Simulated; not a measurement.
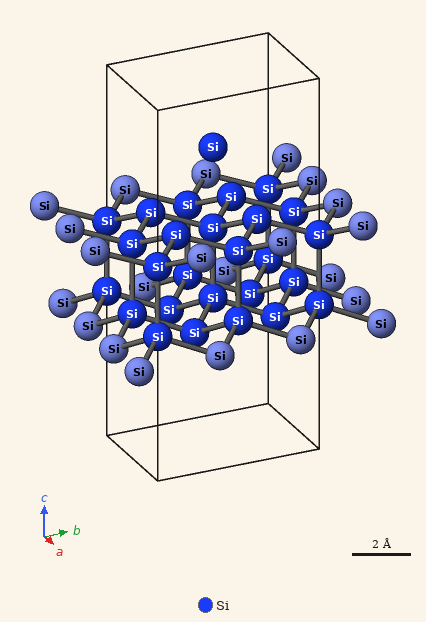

The structure (ball-and-stick view of the cell of the calculation, with the vacuum cut short, seen slightly off an axis; neighbours outside the cell are drawn fainter). An atom can appear more than once, as a periodic image.

# Single-point calculation of Si (part 1 of 2)

- system: Si (slab, 17 atoms in the cell)
- method: DFT PBE+D3(BJ), scalar-relativistic, plane waves, PAW, PAW set soft_1, spin-polarised

The structure derives from an entry of the Crystallography Open Database. Figures and captions count atoms from 1; the log counts them from 0 in places.

Log:
```
Engine: dft, aarch64-unknown-linux-gnu
Pseudopotentials: kind: paw
Pseudopotential: Si, paw, valence charge 4, recommended cutoff 420 eV (normal), [file]
Functional definition: PBE
  parameter kappa = 0.804
  parameter beta = 0.06672455060314922
  exchange = pbe_x(kappa = kappa, mu = beta*pi^2/3)
  correlation = pbe_c(beta = beta)
Crystal: 17 atoms, lattice volume = 1069.397 Å³
Basis set: ecut = 420 eV, 20873 PW (Γ), exchange–correlation on 108×108×288 points (8 copies of the dense FFT grid, shifted against one another)
Bands: 52, of which v1, the nominal top of the filled ones, is band 34 counted from 1 (33 counted from 0)
Symmetry: 6 space group operations
k-points: 7 of 36 (time reversal used)
Non-local potential: Si, projectors of the file, l = 0: 2, l = 1: 2, l = 2: 1
PAW form: soft (Blöchl's): semilocal exchange-correlation on the pseudo side does not see the compensation charge
PAW one-centre angular grid: Si, 110 points (default); XC on 64 Gauss nodes
Initial density: superposition of atomic densities (neutral atoms: chi_scale 0, normalization atom)
Starting moments: Σ|m| = 2 μB on 1 of 17 sites
Initial wavefunctions: pseudopotential atomic-orbital guess
Functional: x = pbe(κ = 0.804, μ = 0.2195149727645171), c = pbe(β = 0.06672455060314922)
SCF iter   1: F=—  HF=-10805.370215 eV  |F-HF|=—  |Δ(HF+E_count)|=         —  Δρ=1.41e-2 (↑1.41e-2 ↓1.19e-2)  dr2=1.39e1  dr2_m=2.40e-1  M=0.901 μB ∫|m|=1.072 μB  β_m=0.30  ethr=3.10e-3  p=-0.000 e·Å  D=-6.42e-8 V/Å  ΔV_dip=0.00 eV  dr2_dipole=1.57e0  V_vac-E_F(+/−)=6.11/6.11 eV  ⟨swp⟩=10.9  Hψ=4848  notcnv=0  defer=11
efield: sawtooth ramp at fractional position 0.8158 (placed from the atoms, in the widest stretch of the axis that holds none; the zero of the levels goes with the place), width 0.0400; the density the first Hamiltonian is built on has a dipole p = -0.000 e·Å; the dipole correction subtracts the counter field D = -6.42e-8 V/Å, which shifts the + side's vacuum level by +0.00 eV against the − side's; the planar-averaged density in the ramp window peaks in size at 1.3e-7 e/Å³
preconditioner: auto → LDOS  [metal: Δε(μ)=0.027 eV  Ē_g=7.396 eV  σ=0.050 eV  W_gap=0.30  n_scr=82 (ndim 8)  ℏωp=9.4 eV  f_vac=0.548  D(μ)=12.25/eV (n_scr^D=50)]
spin=Collinear: LDOS preconditioning applied to the charge; magnetization (m = ρ↑ − ρ↓) channel mixes plain (no charge-response kernel on spin).
SCF iter   2: F=—  HF=-10804.198160 eV  |F-HF|=—  |Δ(HF+E_count)|=    1.17e0  Δρ=1.00e-2 (↑1.00e-2 ↓8.28e-3)  dr2=7.43e0  dr2_m=1.25e-1  M=0.995 μB ∫|m|=1.180 μB  β_m=0.30  ethr=3.10e-3  p=0.088 e·Å  D=1.49e-2 V/Å  ΔV_dip=-0.31 eV  dr2_dipole=6.08e-1  V_vac-E_F(+/−)=5.56/5.87 eV  ⟨swp⟩=1.9  Hψ=885  notcnv=0  defer=64  κ⁻¹=1.0e0(r=1)
SCF iter   3: F=—  HF=-10803.096970 eV  |F-HF|=—  |Δ(HF+E_count)|=    1.10e0  Δρ=3.62e-3 (↑3.62e-3 ↓3.17e-3)  dr2=6.98e-1  dr2_m=5.68e-2  M=1.343 μB ∫|m|=1.622 μB  β_m=0.30  ethr=3.10e-3  p=0.255 e·Å  D=4.31e-2 V/Å  ΔV_dip=-0.91 eV  dr2_dipole=6.66e-2  V_vac-E_F(+/−)=4.38/5.29 eV  ⟨swp⟩=3.9  Hψ=1580  notcnv=0  defer=81  κ⁻¹=4.4e-3(r=2)
SCF iter   4: F=—  HF=-10803.178663 eV  |F-HF|=—  |Δ(HF+E_count)|=   8.17e-2  Δρ=3.04e-3 (↑3.04e-3 ↓2.17e-3)  dr2=5.14e-1  dr2_m=4.25e-2  M=1.501 μB ∫|m|=1.751 μB  β_m=0.30  ethr=1.03e-3  p=0.168 e·Å  D=2.84e-2 V/Å  ΔV_dip=-0.60 eV  dr2_dipole=1.96e-2  V_vac-E_F(+/−)=4.62/5.22 eV  ⟨swp⟩=4.1  Hψ=1353  notcnv=0  defer=144  κ⁻¹=1.6e-3(r=3)
SCF iter   5: F=—  HF=-10803.164531 eV  |F-HF|=—  |Δ(HF+E_count)|=   1.41e-2  Δρ=1.96e-3 (↑1.96e-3 ↓1.70e-3)  dr2=8.99e-2  dr2_m=2.84e-2  M=1.654 μB ∫|m|=1.939 μB  β_m=0.30  ethr=7.56e-4  p=0.168 e·Å  D=2.84e-2 V/Å  ΔV_dip=-0.60 eV  dr2_dipole=4.43e-4  V_vac-E_F(+/−)=4.43/5.02 eV  ⟨swp⟩=2.0  Hψ=637  notcnv=0  defer=144  κ⁻¹=2.9e-4(r=4)
SCF iter   6: F=—  HF=-10803.192614 eV  |F-HF|=—  |Δ(HF+E_count)|=   2.81e-2  Δρ=1.50e-3 (↑1.49e-3 ↓1.50e-3)  dr2=1.32e-2  dr2_m=2.09e-2  M=1.748 μB ∫|m|=2.069 μB  β_m=0.30  ethr=1.32e-4  p=0.151 e·Å  D=2.56e-2 V/Å  ΔV_dip=-0.54 eV  dr2_dipole=1.16e-3  V_vac-E_F(+/−)=4.36/4.90 eV  ⟨swp⟩=2.9  Hψ=1078  notcnv=0  defer=146  κ⁻¹=1.6e-4(r=5)
SCF iter   7: F=—  HF=-10803.221295 eV  |F-HF|=—  |Δ(HF+E_count)|=   2.87e-2  Δρ=1.30e-3 (↑1.28e-3 ↓1.30e-3)  dr2=7.13e-3  dr2_m=1.58e-2  M=1.814 μB ∫|m|=2.173 μB  β_m=1.20  ethr=1.94e-5  p=0.132 e·Å  D=2.24e-2 V/Å  ΔV_dip=-0.47 eV  dr2_dipole=2.06e-4  V_vac-E_F(+/−)=4.38/4.85 eV  ⟨swp⟩=2.6  Hψ=1150  notcnv=0  defer=146
Mixer restart at iter 7: flushing history
spin-set hold released at iteration 7 (site moments contracting): the magnetisation degrees of freedom join the quasi-Newton model from the next iteration; the mixer history was flushed
SCF iter   8: F=—  HF=-10803.295710 eV  |F-HF|=—  |Δ(HF+E_count)|=   7.44e-2  Δρ=7.72e-4 (↑6.76e-4 ↓7.72e-4)  dr2=1.92e-2  dr2_m=4.30e-3  M=1.951 μB ∫|m|=2.497 μB  β_m=0.44  ethr=1.05e-5  p=0.130 e·Å  D=2.20e-2 V/Å  ΔV_dip=-0.46 eV  dr2_dipole=5.07e-3  V_vac-E_F(+/−)=4.33/4.79 eV  ⟨swp⟩=3.5  Hψ=1675  notcnv=0  defer=146
density mixer auto → msr1: a metal under ldos (density of states about μ 0.66 of a free-electron gas's, 82 screened modes)
SCF iter   9: F=—  HF=-10803.297099 eV  |F-HF|=—  |Δ(HF+E_count)|=   1.39e-3  Δρ=6.46e-4 (↑6.46e-4 ↓6.26e-4)  dr2=4.54e-3  dr2_m=3.64e-3  M=1.956 μB ∫|m|=2.533 μB  β_m=0.72  ethr=1.05e-5  p=0.119 e·Å  D=2.02e-2 V/Å  ΔV_dip=-0.42 eV  dr2_dipole=6.18e-4  V_vac-E_F(+/−)=4.34/4.76 eV  ⟨swp⟩=1.9  Hψ=799  notcnv=0  defer=146
SCF iter  10: F=—  HF=-10803.320528 eV  |F-HF|=—  |Δ(HF+E_count)|=   2.34e-2  Δρ=2.66e-4 (↑2.58e-4 ↓2.66e-4)  dr2=5.84e-4  dr2_m=6.34e-4  M=1.996 μB ∫|m|=2.823 μB  β_m=0.84  ethr=6.67e-6  p=0.103 e·Å  D=1.74e-2 V/Å  ΔV_dip=-0.37 eV  dr2_dipole=5.30e-6  V_vac-E_F(+/−)=4.33/4.70 eV  ⟨swp⟩=3.4  Hψ=1610  notcnv=0  defer=146
SCF iter  11: F=—  HF=-10803.323412 eV  |F-HF|=—  |Δ(HF+E_count)|=   2.88e-3  Δρ=1.72e-4 (↑1.72e-4 ↓1.46e-4)  dr2=3.54e-4  dr2_m=2.33e-4  M=1.997 μB ∫|m|=2.888 μB  β_m=0.92  ethr=8.59e-7  p=0.103 e·Å  D=1.75e-2 V/Å  ΔV_dip=-0.37 eV  dr2_dipole=1.40e-9  V_vac-E_F(+/−)=4.33/4.69 eV  ⟨swp⟩=3.4  Hψ=1292  notcnv=0  defer=146
SCF iter  12: F=—  HF=-10803.324626 eV  |F-HF|=—  |Δ(HF+E_count)|=   1.21e-3  Δρ=9.77e-5 (↑9.77e-5 ↓6.96e-5)  dr2=1.58e-4  dr2_m=6.23e-5  M=1.998 μB ∫|m|=2.933 μB  β_m=0.90  ethr=5.20e-7  p=0.102 e·Å  D=1.72e-2 V/Å  ΔV_dip=-0.36 eV  dr2_dipole=1.84e-5  V_vac-E_F(+/−)=4.33/4.70 eV  ⟨swp⟩=3.1  Hψ=1155  notcnv=0  defer=146
SCF iter  13: F=—  HF=-10803.325033 eV  |F-HF|=—  |Δ(HF+E_count)|=   4.06e-4  Δρ=2.94e-5 (↑2.94e-5 ↓2.27e-5)  dr2=3.99e-5  dr2_m=4.87e-6  M=1.999 μB ∫|m|=2.975 μB  β_m=0.82  ethr=2.32e-7  p=0.102 e·Å  D=1.72e-2 V/Å  ΔV_dip=-0.36 eV  dr2_dipole=7.92e-7  V_vac-E_F(+/−)=4.34/4.70 eV  ⟨swp⟩=3.3  Hψ=1424  notcnv=0  defer=146
SCF iter  14: F=—  HF=-10803.325078 eV  |F-HF|=—  |Δ(HF+E_count)|=   4.54e-5  Δρ=1.26e-5 (↑1.26e-5 ↓1.16e-5)  dr2=7.85e-6  dr2_m=1.08e-6  M=1.999 μB ∫|m|=2.986 μB  β_m=0.78  ethr=5.87e-8  p=0.102 e·Å  D=1.73e-2 V/Å  ΔV_dip=-0.36 eV  dr2_dipole=1.13e-8  V_vac-E_F(+/−)=4.33/4.70 eV  ⟨swp⟩=2.2  Hψ=1180  notcnv=0  defer=146
SCF iter  15: F=—  HF=-10803.325081 eV  |F-HF|=—  |Δ(HF+E_count)|=   3.01e-6  Δρ=5.63e-6 (↑5.63e-6 ↓5.30e-6)  dr2=4.16e-7  dr2_m=2.68e-7  M=1.999 μB ∫|m|=2.988 μB  β_m=0.86  ethr=1.15e-8  p=0.102 e·Å  D=1.73e-2 V/Å  ΔV_dip=-0.36 eV  dr2_dipole=1.20e-8  V_vac-E_F(+/−)=4.34/4.70 eV  ⟨swp⟩=2.0  Hψ=1001  notcnv=0  defer=146
SCF iter  16: F=—  HF=-10803.325082 eV  |F-HF|=—  |Δ(HF+E_count)|=   1.24e-6  Δρ=2.77e-6 (↑2.77e-6 ↓2.59e-6)  dr2=1.68e-7  dr2_m=6.50e-8  M=1.999 μB ∫|m|=2.989 μB  β_m=0.93  ethr=6.11e-10  p=0.102 e·Å  D=1.73e-2 V/Å  ΔV_dip=-0.36 eV  dr2_dipole=4.33e-8  V_vac-E_F(+/−)=4.34/4.70 eV  ⟨swp⟩=3.1  Hψ=1479  notcnv=0  defer=146
SCF iter  17: F=—  HF=-10803.325083 eV  |F-HF|=—  |Δ(HF+E_count)|=   3.38e-7  Δρ=1.15e-6 (↑1.15e-6 ↓1.08e-6)  dr2=7.66e-8  dr2_m=9.18e-9  M=1.999 μB ∫|m|=2.991 μB  β_m=0.83  ethr=1.47e-10  p=0.102 e·Å  D=1.73e-2 V/Å  ΔV_dip=-0.36 eV  dr2_dipole=1.11e-8  V_vac-E_F(+/−)=4.34/4.70 eV  ⟨swp⟩=29.5  Hψ=8675  notcnv=0
SCF iter  18: F=—  HF=-10803.325083 eV  |F-HF|=—  |Δ(HF+E_count)|=   4.33e-8  Δρ=5.82e-7 (↑5.29e-7 ↓5.82e-7)  dr2=4.95e-9  dr2_m=2.84e-9  M=1.999 μB ∫|m|=2.991 μB  β_m=0.92  ethr=1.13e-10  p=0.102 e·Å  D=1.73e-2 V/Å  ΔV_dip=-0.36 eV  dr2_dipole=1.14e-9  V_vac-E_F(+/−)=4.34/4.70 eV  ⟨swp⟩=11.1  Hψ=4648  notcnv=0
SCF iter  19: F=—  HF=-10803.325083 eV  |F-HF|=—  |Δ(HF+E_count)|=   1.44e-8  Δρ=2.68e-7 (↑2.68e-7 ↓2.44e-7)  dr2=2.24e-9  dr2_m=5.24e-10  M=1.999 μB ∫|m|=2.991 μB  β_m=0.84  ethr=7.28e-12  p=0.102 e·Å  D=1.73e-2 V/Å  ΔV_dip=-0.36 eV  dr2_dipole=1.18e-10  V_vac-E_F(+/−)=4.34/4.70 eV  ⟨swp⟩=9.5  Hψ=4240  notcnv=0
SCF iter  20: F=-10803.325083 eV  HF=-10803.325083 eV  |F-HF|=1.53e-10  |Δ(HF+E_count)|=   2.60e-9  Δρ=9.12e-8 (↑9.12e-8 ↓8.60e-8)  dr2=8.60e-11  dr2_m=7.14e-11  M=1.999 μB ∫|m|=2.991 μB  ethr=3.30e-12  p=0.102 e·Å  D=1.73e-2 V/Å  ΔV_dip=-0.36 eV  dr2_dipole=3.29e-12  V_vac-E_F(+/−)=4.34/4.70 eV  ⟨swp⟩=8.9  Hψ=4029  notcnv=0
SCF 1 converged in 20 iterations: F = -10803.325083 eV  dr2 = 8.60e-11
  greatest PAW one-centre occupation: 0.744 electrons in one spin orbital (limit 2), on the Si atom at site 16 (counted from 0), in its partial waves of l = 0
```

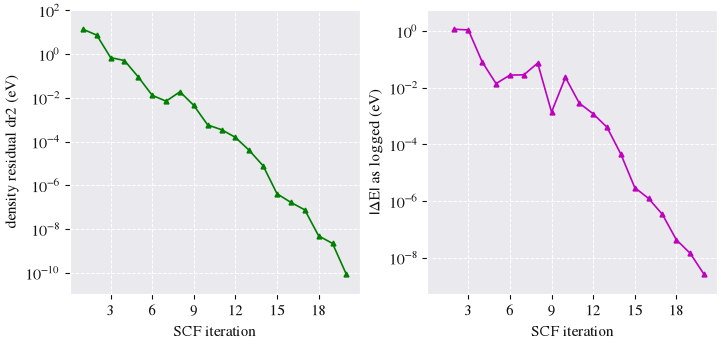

Convergence of the self-consistent field: density residual dr2 and size of the energy change against the SCF iteration. The residual comes down, with one marked jump up, by a factor of about 2.5, at step 8.

```
WARN: The output density's exchange-correlation potential varies sharply where the density is thin. Do not read a vacuum level from v_tot or v_xc, or from such a field of the output density. On a cell that repeats whose density bears no net charge and no dipole along the vacuum's axis use v_es (v_loc + v_h of the components); under efield.dipole_correction with no amplitude use v_es + v_field, which holds any external_charges[].barrier, or the levels of the report's work_function block, which leave it out; under a non-zero efield.amplitude the vacuum is tilted and has no level; on a cell that repeats and bears such a dipole with no correction it is tilted too, and efield.dipole_correction with no amplitude gives each side of its ramp a level where efield: is served; in a cell that repeats whose density bears a net charge (total_charge, or a fill off its count) it is curved and has none; of a slab under crystal.periodic whose density bears no net charge use v_es, which has a level on each side, short of where the two are joined; of another it falls or rises all the way out and has none; of a slab beside external_charges read slab_vacuum_level instead, which it has where they leave it neutral. The grid or the basis barely resolves most such structure, and the values can differ between equally converged runs; as a rule a tighter scf.convergence.dr2_threshold does not remove it. Where the density itself ripples (under the LDA too) a higher basis.ecutwfc lessens it. The files hold the spikes' plane waves up to the density's cutoff. Files: v_tot_of_output_density and the like, and their columns of v_z.tsv (output.write_potential); v_xc_of_output_density and the like, and their columns of v_comp_z.tsv (output.write_potential_components). Measured: with its Gaussian average of σ = 0.25 Å subtracted twice, the exchange-correlation potential is over 0.1 eV at 323 of the grid points where the equally averaged density (valence and model cores) is under 1e-3 e/Å³, and 0.930 eV at the most among them, at an averaged density of 1.2e-8 e/Å³. The input density's (outcome.potential() and, of a run that writes arrays, v_tot and v_xc) is over 0.1 eV, so measured, at 166 points of its own thin density, 0.623 eV at the most. See output.write_potential in the manual, Limitations
SCF converged after 20 iterations
Magnetization: 1.9987 μB (34.9994 up, 33.0006 down)
Absolute magnetization: 3.0054 μB (∫|ρ↑−ρ↓|, with the PAW one-centre terms)
Spin contamination: 0.2491 ħ² per cell (⟨S²⟩ above its minimum at these occupations)
Per-site moments (μB) at R_I (Å): [(0.14829003565073284, 0.9683166742173862), (0.1379100758200629, 0.9683166742173862), (0.1482900356507328, 0.9683166742173862), (0.14829003565073315, 0.9683166742173862), (0.008542957703572877, 0.9683166742173862), (0.008542957703572902, 0.9683166742173862), (0.008542957703572867, 0.9683166742173862), (-0.005547963815793002, 0.9683166742173862), (0.02942475663817714, 0.952174306979378), (0.029424756638177146, 0.952174306979378), (0.029424756638177143, 0.9521743069793783), (0.011307698280455207, 0.9521743069793781), (-0.00831117479070991, 0.9521743069793781), (-0.00831117479070991, 0.9521743069793781), (-0.08545095083655767, 0.952174306979378), (-0.008311174790709919, 0.952174306979378), (0.15124624027151676, 1.1780192010477883)]
Free energy (F): -10803.325083 eV
Harris-Foulkes:  -10803.325083 eV  (|F-HF|=1.53e-10)
Internal energy: -10803.324948 eV  (E = F + TS)
E sigma→0 (E₀):  -10803.325015 eV
Entropy (-TS):   -0.000135 eV (-0.008 meV/atom)
Fermi energy:    -1.065394 eV
Dipole field:    D = 0.017293 V/Å  (p = 0.102196 e·Å, saw-weighted, corrected)
Work function:   Φ+ = 4.3356 eV   Φ− = 4.6989 eV
```

Run time: the PBE+D3(BJ) single point behind this (17 atoms in its input) took 3.4 min of wall time on one thread of Arm Neoverse V1, with a peak memory of 1.3 GiB. The command was `dft run input.yaml --threads 1 --pin off --max-ram 3072MiB --backend cpu --events-out ev --progress --plain --runs-dir out`. The host was shared with other jobs. The program was a development build.
